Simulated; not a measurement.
# Infrared lines of LiVO₂

LiVO₂ in the trigonal space group R3̄m; a = 2.939 Å and c = 14.460 Å. The modes were computed with PBEsol+U by linear response (a plane-wave cutoff of 420 eV and 12 × 12 × 12 k-points), at the computed lattice constants. Each line is drawn with a width of 6 cm⁻¹, chosen for the plot; the lines are those of transverse modes, and the longitudinal ones of polar modes lie higher.

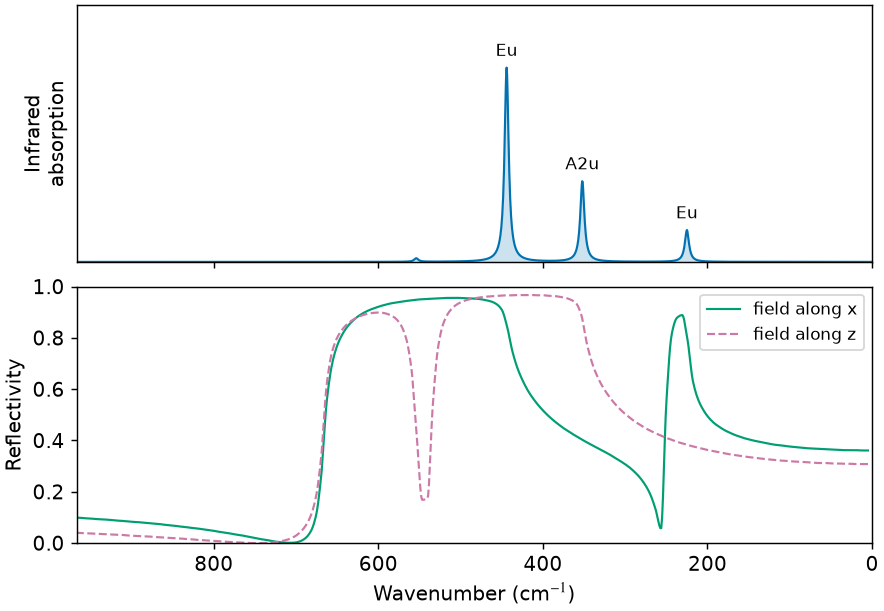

**At which wavenumber is the strongest infrared line?** 444.1 cm⁻¹.

**How many lines does the infrared spectrum show, counting those above 3 % of the strongest?** Three, although there are 9 optical modes at the zone centre.

| frequency (cm⁻¹) | modes | symmetry | infrared (strongest = 100) |
| --- | --- | --- | --- |
| 225.0 | 2 | Eu | 16 |
| 352.1 | 1 | A2u | 42 |
| 373.4 | 2 | Eg | 0 |
| 444.1 | 2 | Eu | 100 |
| 553.9 | 1 | A2u | 1.8 |
| 572.5 | 1 | A1g | 0 |

With the field along x more than 80 % of the light is reflected from about 225 to 245 cm⁻¹ and from about 440 to 645 cm⁻¹: reststrahlen bands. The reflectivity treats each mode as an oscillator whose damping is assumed to be 2 % of its frequency.

The run is spin-polarised and ferromagnetic; other magnetic orders weren't compared here.

Measured cost: 6 min on 2 threads of Intel Xeon Platinum 8488C (Sapphire Rapids), shared host (DFPT phonons, PBEsol+U, spin-polarised, LiVO2, 4 atoms, k-mesh 12×12×12, cutoff 420 eV).
